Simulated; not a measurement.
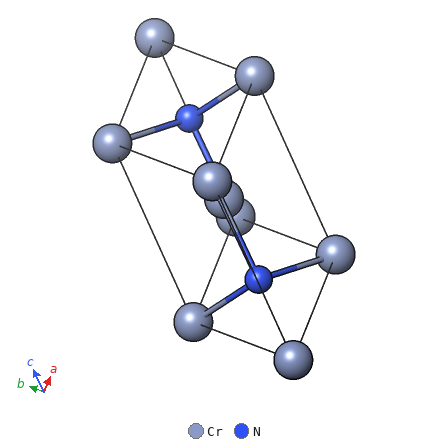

System: CrN, space group R-3m (No. 166). The picture shows the cell.

Structure:
```
CELL_PARAMETERS angstrom
1.50458 0.86867 4.56026
-1.50458 0.86867 4.56026
0.00000 -1.73733 4.56026
ATOMIC_POSITIONS crystal
Cr 0.50000 0.50000 0.50000
Cr 0.00000 0.00000 0.00000
N 0.74999 0.74999 0.74999
N 0.25001 0.25001 0.25001
```

Method: several magnetic starts of one crystal ranked at fixed atoms, signs over the magnetic atoms (u up, d down), a propagation vector with a half doubling the cell with reversed moments; plane-wave DFT of a periodic cell. Level: PBE.

```tsv
setting	value
cell charge	0 e
exact exchange fraction	0
potentials	PAW default
wave cutoff	420 eV
k mesh	18x18x18
occupation rule	Gaussian
occupation width	0.1 eV
```

The k mesh is that of the cell as given; doubled cells use half as many points along the doubled vectors; key: 1 = non-magnetic; 2 = ferromagnetic; 3 = parallel large; 4 = antiferromagnetic (signs ud); 5 = antiferromagnetic doubled q=(0 0 1/2); 6 = antiferromagnetic doubled q=(0 1/2 1/2); 7 = antiferromagnetic doubled q=(1/2 1/2 1/2); 8 = parallel small.

Predict the energy above the lowest of each magnetic start.

Among these starts the lowest is no. 4; the next, no. 6, is 50 meV/atom higher. In rising order: no. 4 (0), no. 6 (50), no. 5 (56), no. 7 (88), no. 2 (142), no. 3 (142), no. 8 (142), no. 1 (296), in meV/atom. The largest site moment, in μB, is 0.000 for no. 1, 2.082 for no. 2, 2.082 for no. 3, 2.172 for no. 4, 2.125 for no. 5, 2.060 for no. 6, 2.178 for no. 7 and 2.082 for no. 8. The final order is non-magnetic for no. 1, ferromagnetic for no. 2, ferromagnetic for no. 3, antiferromagnetic for no. 4, antiferromagnetic for no. 5, antiferromagnetic for no. 6, antiferromagnetic for no. 7 and ferromagnetic for no. 8.

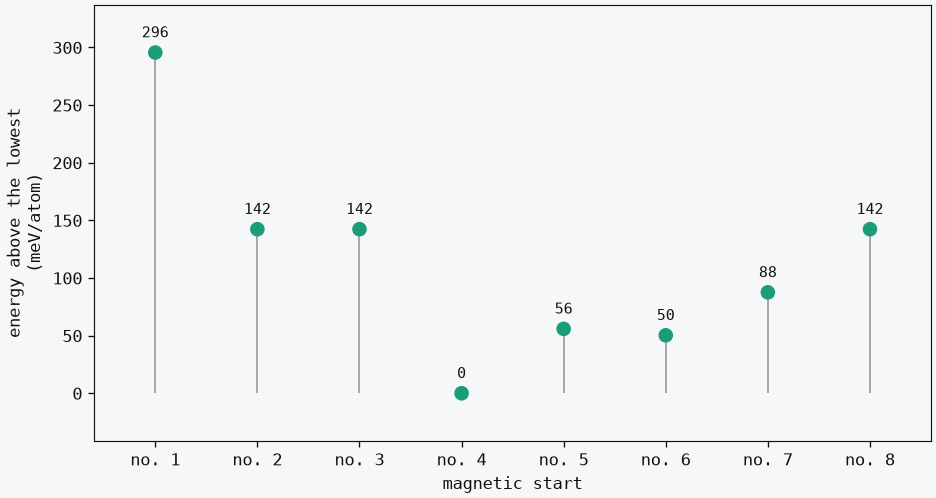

Timing: 8 timed runs behind this (PBE single point; inputs of 4 to 8 atoms) needed 28 s to 13 min of wall time each (median 1.9 min), on one thread of Arm Neoverse V1. Launch command: `dft run input.yaml --threads 1 --pin off --max-ram 2560MiB --backend cpu --events-out ev --progress --plain --runs-dir out`. The hosts were shared, and the program was a development build.
